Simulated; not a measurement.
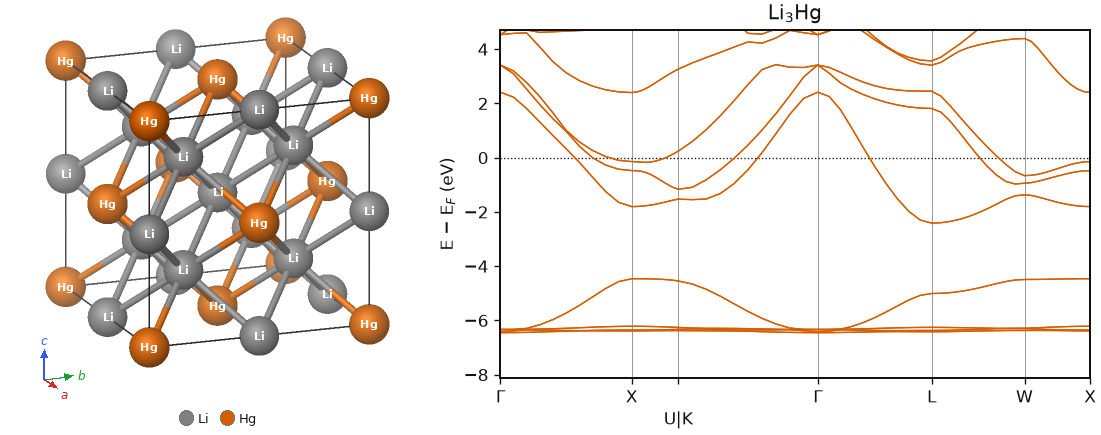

Band structure, beside the structure. Energies are counted from the Fermi level.

Input of the run:

```
crystal:
  lattice:
    - [0.0, 3.2805002459, 3.2805002459]
    - [3.2805002459, 0.0, 3.2805002459]
    - [3.2805002459, 3.2805002459, 0.0]
  atoms:
    - { symbol: Li, position: [0.25, 0.25, 0.25] }
    - { symbol: Li, position: [0.75, 0.75, 0.75] }
    - { symbol: Li, position: [0.5, 0.5, 0.5] }
    - { symbol: Hg, position: [0.0, 0.0, 0.0] }
basis:
  ecutwfc: 420
  ecutrho_ratio: 4
kpoints:
  mp_grid: { grid: [8, 8, 8] }
  band_path:
    path:
      - [[0.0, 0.0, 0.0], [0.5, 0.0, 0.5], [0.625, 0.25, 0.625]]
      - [[0.375, 0.375, 0.75], [0.0, 0.0, 0.0], [0.5, 0.5, 0.5], [0.5, 0.25, 0.75], [0.5, 0.0, 0.5]]
    npoints: 10
hamiltonian:
  xc: pbe
scf:
  occupations: { method: gaussian, width: 0.05 }
output:
  forces: true
  stress: true
  eigenvalues: true
  populations: true
  eigenstates:
    nscf_kmesh: { grid: [12, 12, 12] }
    de_dk: true
    e_range: [-2.5, 2.5]
  write_density: true
  write_potential: true
  elf: true
  volumetric_format: npy
magnetization:
  noncollinear: true
  spin_orbit: true
```

Launched with:
```bash
dft run input.yaml --threads 8 --pin off --max-ram 15360MiB --backend cpu --events-out ev --progress --plain --runs-dir out
```

**Metal, semiconductor or insulator?**

A metal: 6 spinor bands cross the Fermi level along this path (the two partners of a degenerate pair count as two).

**On which lines of the path do bands cross the Fermi level?**

Bands cross the Fermi level on Γ–X, X–U, K–Γ, Γ–L and L–W, and not on W–X.

**Which levels at Γ lie nearest to the Fermi level?**

At Γ the nearest levels lie 6.33 eV below and 2.41 eV above the Fermi level.

The PBE single point with spin-orbit coupling behind this (4 atoms in its input) took 8 s (wall time) on 8 threads of Arm Neoverse V2, with a peak memory of 0.74 GiB. The host was shared with other jobs. The program was a development build.
